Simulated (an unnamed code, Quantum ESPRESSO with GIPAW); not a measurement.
# 27Al and 35Cl NMR of AlCl3, calculated

The task is to compute the NMR parameters of AlCl3 site by site.

Main program and level: Quantum ESPRESSO with GIPAW 8.0dev (patched build); DFT, PBEsol, plane-wave PAW (pslibrary 1.0.0 recipes), scalar-relativistic, GIPAW; a patched development version of the program.

## (1) Starting point

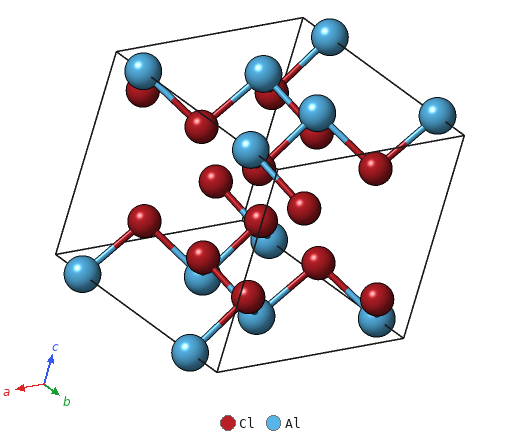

Start, viewed from a free direction; chlorine red, aluminium blue. This picture shows the conventional cell, with its axes. Some periodic images of atoms are drawn too.

Structure file:

```cif
data_structure
_symmetry_space_group_name_H-M 'P 1'
_symmetry_Int_Tables_number 1
_cell_length_a 5.9100
_cell_length_b 5.9100
_cell_length_c 6.1480
_cell_angle_alpha 99.015
_cell_angle_beta 99.015
_cell_angle_gamma 119.955
_cell_volume 176.69
loop_
_atom_site_label
_atom_site_type_symbol
_atom_site_fract_x
_atom_site_fract_y
_atom_site_fract_z
_atom_site_occupancy
Cl1 Cl 0.78414 0.78414 0.77209 1
Cl2 Cl 0.21586 0.21586 0.22791 1
Cl3 Cl 0.42647 0.06952 0.77385 1
Cl4 Cl 0.93048 0.57353 0.22615 1
Cl5 Cl 0.57353 0.93048 0.22615 1
Cl6 Cl 0.06952 0.42647 0.77385 1
Al7 Al 0.16657 0.83343 0.00000 1
Al8 Al 0.83343 0.16657 0.00000 1
```

The cell is an entry of the Crystallography Open Database.

This structure had its atoms relaxed beforehand (DFT, PBEsol, plane-wave PAW (pslibrary 1.0.0 recipes), Quantum ESPRESSO with GIPAW), starting from the database entry, since shieldings follow bond lengths closely.

## (2) Self-consistent run

GIPAW is a response on top of the ground state, so the wavefunctions come first. Their errors pass straight into the induced current, hence the tight threshold. No empty states are asked for: the response is solved without them. The mesh has a spacing of 0.43 Å⁻¹ at most. The PAW files were made with ld1.x from the pslibrary 1.0.0 recipes, with GIPAW reconstruction switched on.

File scf.in:

```
&control
  calculation = 'scf'
  prefix = 'x'
  outdir = './tmp/'
  pseudo_dir = './'
/
&system
  ibrav = 0
  nat = 8
  ntyp = 2
  ecutwfc = 55
  ecutrho = 330
  nbnd = 24
/
&electrons
  conv_thr = 1.0d-10
  mixing_beta = 0.7
  electron_maxstep = 100
/
ATOMIC_SPECIES
  Cl 35.450 Cl.pbesol-n-kjpaw_psl.1.0.0-gipaw.UPF
  Al 26.982 Al.pbesol-n-kjpaw_psl.1.0.0-gipaw.UPF
CELL_PARAMETERS angstrom
  2.95700000 -5.11700000 0.00000000
  2.95700000 5.11700000 0.00000000
  -1.92533108 0.00000000 5.83875023
ATOMIC_POSITIONS crystal
  Cl 0.78414190 0.78414190 0.77209043
  Cl 0.21585810 0.21585810 0.22790957
  Cl 0.42646723 0.06951725 0.77384515
  Cl 0.93048275 0.57353277 0.22615485
  Cl 0.57353277 0.93048275 0.22615485
  Cl 0.06951725 0.42646723 0.77384515
  Al 0.16656727 0.83343273 0.00000000
  Al 0.83343273 0.16656727 0.00000000
K_POINTS automatic
  3 3 3 0 0 0
```

On the command line:

```sh
$ mpirun -np 4 pw.x -nk 4 -in scf.in > scf.out
```

What it wrote:

```text
using ibrav=0 with symmetry is DISCOURAGED, use correct ibrav instead

     bravais-lattice index     =            0
     lattice parameter (alat)  =      11.1682  a.u.
     unit-cell volume          =    1192.3760 (a.u.)^3
     number of atoms/cell      =            8
     number of atomic types    =            2
     number of electrons       =        48.00
     number of Kohn-Sham states=           24
     kinetic-energy cutoff     =      55.0000  Ry
     charge density cutoff     =     330.0000  Ry
     scf convergence threshold =      1.0E-10
     mixing beta               =       0.7000
     number of iterations used =            8  plain     mixing
     Exchange-correlation= SLA-PW-PSX-PSC
                           (   1   4  10   8   0   0   0)
[...]
Cl                7.00    35.45000     Cl( 1.00)
     Al                3.00    26.98200     Al( 1.00)

      4 Sym. Ops., with inversion, found
[...]
number of k points=    10
[...]
Dense  grid:   120683 G-vectors     FFT dimensions: (  72,  72,  72)

     Smooth grid:    65749 G-vectors     FFT dimensions: (  54,  54,  60)

     Check: negative core charge=   -0.000001

     Initial potential from superposition of free atoms

     starting charge      47.9956, renormalised to      48.0000
     Starting wfcs are   32 randomized atomic wfcs

     Self-consistent Calculation

     iteration #  1     ecut=    55.00 Ry     beta= 0.70
     Davidson diagonalization with overlap
     ethr =  1.00E-02,  avg # of iterations =  2.0

     Threshold (ethr) on eigenvalues was too large:
     Diagonalizing with lowered threshold

     Davidson diagonalization with overlap
     ethr =  3.59E-04,  avg # of iterations =  3.2

     total energy              =    -545.40782545 Ry
     estimated scf accuracy    <       0.15204135 Ry

     iteration #  2     ecut=    55.00 Ry     beta= 0.70
     Davidson diagonalization with overlap
     ethr =  3.17E-04,  avg # of iterations =  2.3

     total energy              =    -545.44517579 Ry
     estimated scf accuracy    <       0.02782012 Ry

     iteration #  3     ecut=    55.00 Ry     beta= 0.70
[...]
total energy              =    -545.45033349 Ry
     estimated scf accuracy    <       0.00138962 Ry

[...]
total energy              =    -545.45073431 Ry
[...]
iteration # 10     ecut=    55.00 Ry     beta= 0.70
     Davidson diagonalization with overlap
     ethr =  5.01E-12,  avg # of iterations =  4.2

     total energy              =    -545.45073431 Ry
     estimated scf accuracy    <          3.8E-10 Ry

     iteration # 11     ecut=    55.00 Ry     beta= 0.70
     Davidson diagonalization with overlap
     ethr =  7.96E-13,  avg # of iterations =  2.0

     End of self-consistent calculation
     [one-electron energies left out]

!    total energy              =    -545.45073431 Ry
     total all-electron energy =     -6500.044624 Ry
     estimated scf accuracy    <          3.4E-11 Ry

     The total energy is the sum of the following terms:
     one-electron contribution =     -25.59441377 Ry
     hartree contribution      =      36.34461425 Ry
     xc contribution           =     -69.73679788 Ry
     ewald contribution        =    -154.26956652 Ry
     one-center paw contrib.   =    -332.19457040 Ry

     convergence has been achieved in  11 iterations
[...]
JOB DONE.
```

Wall time 37 s (4 MPI ranks of Arm Neoverse V1, shared host); peak memory 0.95 GiB; 2.5 min of CPU time.

It converged in 11 cycles to an estimated accuracy of 3e-11 Ry, on 10 irreducible k-points.

## (3) Magnetic response

The job finds the current that a weak uniform field induces (applied as a long wave, q_gipaw) and the field that this current makes at each nucleus. On atoms with p or d valence electrons much of the paramagnetic part arises close to the nucleus, where the PAW partial waves rebuild the true states. pawproj makes the reconstruction use the PAW data sets' own projectors.

File nmr.in:

```
&inputgipaw
  job = 'nmr'
  prefix = 'x'
  tmp_dir = './tmp/'
  restart_mode = 'from_scratch'
  verbosity = 'low'
  q_gipaw = 0.01
  spline_ps = .true.
  conv_threshold = 1.0d-11
  use_nmr_macroscopic_shape = .false.
  pawproj(1) = .true.
  pawproj(2) = .true.
/
```

On the command line:

```sh
$ mpirun -np 4 gipaw.x -in nmr.in > nmr.out
```

What it wrote:

```text
[banner, memory and clock lines left out]
[a note of our patched build left out]

     Parallelizing q-star over 1 images

     IMPORTANT: XC functional enforced from input :
     Exchange-correlation= PBESOL
                           (   1   4  10   8   0   0   0)
     Any further DFT definition will be discarded
     Please, verify this is what you really want

     Check: negative core charge=   -0.000001
[...]
alpha_pv=     29.5719 eV

     spline_ps is .false., expect some extrapolation errors

     q-space interpolation up to    66.00 Rydberg

     GIPAW job: nmr
     NMR macroscopic correction: no
[...]
Computing the magnetic susceptibility     isolve=0    ethr=  0.1000E-10
     Starting from scratch
     k-point #    1 of    10      pool #  1    cpu time:       1.4
[...]
End of magnetic susceptibility calculation

     f-sum rule (1st term):
           -51.8476         -0.0000         -0.0016
             0.0000        -51.8450          0.0000
            -0.0016          0.0000        -51.8247

     f-sum rule (2nd term):
            -0.8727          0.0000         -0.0000
             0.0000         -0.8726          0.0000
            -0.0000          0.0000         -0.8862

     f-sum rule (should be   -52.7005):
           -52.7203         -0.0000         -0.0016
             0.0000        -52.7176          0.0000
            -0.0016          0.0000        -52.7110

[... susceptibilities left out ...]
     Contributions to the NMR chemical shifts: -------------------------------

     Macroscopic shape contribution in ppm:                    0.00
             0.0000          0.0000          0.0000
             0.0000          0.0000          0.0000
             0.0000          0.0000          0.0000

     Core contribution in ppm:

     Atom  1  Cl  pos: (  0.533149 -0.000000  0.762788)  core sigma:        1049.87
     Atom  2  Cl  pos: (  0.141758 -0.000000  0.225164)  core sigma:        1049.87
     Atom  3  Cl  pos: ( -0.003939 -0.309057  0.764522)  core sigma:        1049.87
     Atom  4  Cl  pos: (  0.678847 -0.309057  0.223430)  core sigma:        1049.87
     Atom  5  Cl  pos: (  0.678847  0.309057  0.223430)  core sigma:        1049.87
     Atom  6  Cl  pos: ( -0.003939  0.309057  0.764522)  core sigma:        1049.87
     Atom  7  Al  pos: (  0.500342  0.577391  0.000000)  core sigma:         765.91
     Atom  8  Al  pos: (  0.500342 -0.577391  0.000000)  core sigma:         765.91

     Bare contribution in ppm:

     Atom  1  Cl  pos: (  0.533149 -0.000000  0.762788)  bare sigma:          47.00
[...]
Atom  2  Cl  pos: (  0.141758 -0.000000  0.225164)  bare sigma:          47.00
[...]
Atom  3  Cl  pos: ( -0.003939 -0.309057  0.764522)  bare sigma:          46.63
[...]
Atom  4  Cl  pos: (  0.678847 -0.309057  0.223430)  bare sigma:          46.63
[...]
Atom  5  Cl  pos: (  0.678847  0.309057  0.223430)  bare sigma:          46.63
[...]
Atom  6  Cl  pos: ( -0.003939  0.309057  0.764522)  bare sigma:          46.63
[...]
Atom  7  Al  pos: (  0.500342  0.577391  0.000000)  bare sigma:         -18.08
[...]
Atom  8  Al  pos: (  0.500342 -0.577391  0.000000)  bare sigma:         -18.08
[...]
Diamagnetic contribution in ppm:

     Atom  1  Cl  pos: (  0.533149 -0.000000  0.762788)  dia sigma:          -8.05
[...]
Atom  2  Cl  pos: (  0.141758 -0.000000  0.225164)  dia sigma:          -8.05
[...]
Atom  3  Cl  pos: ( -0.003939 -0.309057  0.764522)  dia sigma:          -8.05
[...]
Atom  4  Cl  pos: (  0.678847 -0.309057  0.223430)  dia sigma:          -8.05
[...]
Atom  5  Cl  pos: (  0.678847  0.309057  0.223430)  dia sigma:          -8.05
[...]
Atom  6  Cl  pos: ( -0.003939  0.309057  0.764522)  dia sigma:          -8.05
[...]
Atom  7  Al  pos: (  0.500342  0.577391  0.000000)  dia sigma:           1.92
[...]
Atom  8  Al  pos: (  0.500342 -0.577391  0.000000)  dia sigma:           1.92
[...]
Paramagnetic contribution in ppm:

     Atom  1  Cl  pos: (  0.533149 -0.000000  0.762788)  para sigma:        -656.54
[...]
Atom  2  Cl  pos: (  0.141758 -0.000000  0.225164)  para sigma:        -656.54
[...]
Atom  3  Cl  pos: ( -0.003939 -0.309057  0.764522)  para sigma:        -659.17
[...]
Atom  4  Cl  pos: (  0.678847 -0.309057  0.223430)  para sigma:        -659.17
[...]
Atom  5  Cl  pos: (  0.678847  0.309057  0.223430)  para sigma:        -659.17
[...]
Atom  6  Cl  pos: ( -0.003939  0.309057  0.764522)  para sigma:        -659.17
[...]
Atom  7  Al  pos: (  0.500342  0.577391  0.000000)  para sigma:        -224.53
[...]
Atom  8  Al  pos: (  0.500342 -0.577391  0.000000)  para sigma:        -224.53
[...]
Paramagnetic US occ-occ contribution in ppm:

     Atom  1  Cl  pos: (  0.533149 -0.000000  0.762788)  para_oo sigma:          -0.77
[...]
Atom  2  Cl  pos: (  0.141758 -0.000000  0.225164)  para_oo sigma:          -0.77
[...]
Atom  3  Cl  pos: ( -0.003939 -0.309057  0.764522)  para_oo sigma:          -0.77
[...]
Atom  4  Cl  pos: (  0.678847 -0.309057  0.223430)  para_oo sigma:          -0.77
[...]
Atom  5  Cl  pos: (  0.678847  0.309057  0.223430)  para_oo sigma:          -0.77
[...]
Atom  6  Cl  pos: ( -0.003939  0.309057  0.764522)  para_oo sigma:          -0.77
[...]
Atom  7  Al  pos: (  0.500342  0.577391  0.000000)  para_oo sigma:          -0.74
[...]
Atom  8  Al  pos: (  0.500342 -0.577391  0.000000)  para_oo sigma:          -0.74
[...]
Paramagnetic US L_R Q_R contribution in ppm:

     Atom  1  Cl  pos: (  0.533149 -0.000000  0.762788)  para_lq sigma:         160.67
[...]
Atom  2  Cl  pos: (  0.141758 -0.000000  0.225164)  para_lq sigma:         160.67
[...]
Atom  3  Cl  pos: ( -0.003939 -0.309057  0.764522)  para_lq sigma:         160.63
[...]
Atom  4  Cl  pos: (  0.678847 -0.309057  0.223430)  para_lq sigma:         160.63
[...]
Atom  5  Cl  pos: (  0.678847  0.309057  0.223430)  para_lq sigma:         160.63
[...]
Atom  6  Cl  pos: ( -0.003939  0.309057  0.764522)  para_lq sigma:         160.63
[...]
Atom  7  Al  pos: (  0.500342  0.577391  0.000000)  para_lq sigma:           7.93
[...]
Atom  8  Al  pos: (  0.500342 -0.577391  0.000000)  para_lq sigma:           7.93
[...]
Total NMR chemical shifts in ppm: ---------------------------------------
     (adopting the Simpson convention for anisotropy and asymmetry)-----------

     Atom  1  Cl  pos: (  0.533149 -0.000000  0.762788)  Total sigma:         592.17
           508.0086         -0.0000         84.7226
            -0.0000        705.3649         -0.0000
            90.5556          0.0000        563.1474

     Cl      1    anisotropy:   -222.70    eta:    0.5248
[...]
Atom  2  Cl  pos: (  0.141758 -0.000000  0.225164)  Total sigma:         592.17
[... its tensor is left out ...]
     Atom  3  Cl  pos: ( -0.003939 -0.309057  0.764522)  Total sigma:         589.14
           650.5082        -85.1925        -43.3157
           -84.6396        555.5002        -75.8838
           -46.6483        -80.5875        561.4055

     Cl      3    anisotropy:   -225.04    eta:    0.4820
[...]
Atom  4  Cl  pos: (  0.678847 -0.309057  0.223430)  Total sigma:         589.14
[... its tensor is left out ...]
     Atom  5  Cl  pos: (  0.678847  0.309057  0.223430)  Total sigma:         589.14
[... its tensor is left out ...]
     Atom  6  Cl  pos: ( -0.003939  0.309057  0.764522)  Total sigma:         589.14
[... its tensor is left out ...]
     Atom  7  Al  pos: (  0.500342  0.577391  0.000000)  Total sigma:         532.41
           535.6071         -0.0000          0.0003
            -0.0000        535.5918          0.0000
             0.1171          0.0000        526.0243

     Al      7    anisotropy:     -9.58    eta:    0.0025
[...]
Atom  8  Al  pos: (  0.500342 -0.577391  0.000000)  Total sigma:         532.41
[... its tensor is left out ...]
```

Wall time 6.1 min (4 MPI ranks); peak memory 0.56 GiB.

The f-sum rule is met to 0.020 of 52.7 (0.04 %). Converged shieldings require that this miss be small, but a small miss does not prove them.

From the symmetric part of each tensor, with principal values σ11 ≤ σ22 ≤ σ33: σ_iso is their mean, the span is σ33 − σ11 and the skew 3(σ_iso − σ22)/span. (gipaw.x prints an anisotropy in another convention.)

| site | atom no. | atoms in cell | σ_iso (ppm) | span (ppm) | skew |
| --- | --- | --- | --- | --- | --- |
| Cl(1) | 1 | 2 | 592.2 | 261.7 | -0.40 |
| Cl(2) | 3 | 4 | 589.1 | 261.2 | -0.45 |
| Al | 7 | 2 | 532.4 | 9.6 | -1.00 |

The macroscopic shape term is switched off. For a spherical sample the valence susceptibility of this run would add about 10 ppm to every site, a rough estimate, since the susceptibility converges slowly and lacks part of the PAW terms. Differences within the crystal don't depend on it, but shieldings of different compounds can't be compared to better than a few ppm without it.

In this run the largest span is that of Cl(1) (site symmetry m), with principal values 443.7, 627.5 and 705.4 ppm.

How the isotropic values are made up (ppm). The core part is that of the free atom's core; bare is the current of the smooth valence states; the last two are what the PAW spheres add to the diamagnetic and the paramagnetic current:

| site | core | bare | reconstruction, dia | reconstruction, para |
| --- | --- | --- | --- | --- |
| Cl(1) | 1049.9 | 47.0 | -8.1 | -496.6 |
| Cl(2) | 1049.9 | 46.6 | -8.1 | -499.3 |
| Al | 765.9 | -18.1 | 1.9 | -217.3 |

(Part 1 of 2 ends here.)

[Banner, clock, file and message-heading lines were taken out of the pw.x and gipaw.x logs.]

[Logs are printed without paths, hosts, clocks, repeated set-up lines and the standing remarks that a program may print on its own settings, such as how far it seeks lower states.]

[Hosts, paths, dates, database ids (printed as entryN), source tags and the programs' standing remarks are cut or masked in the printed files.]

[Where no reference line passes its bar on scatter, no shift is given, so a measured shift of this compound may stand uncompared.]
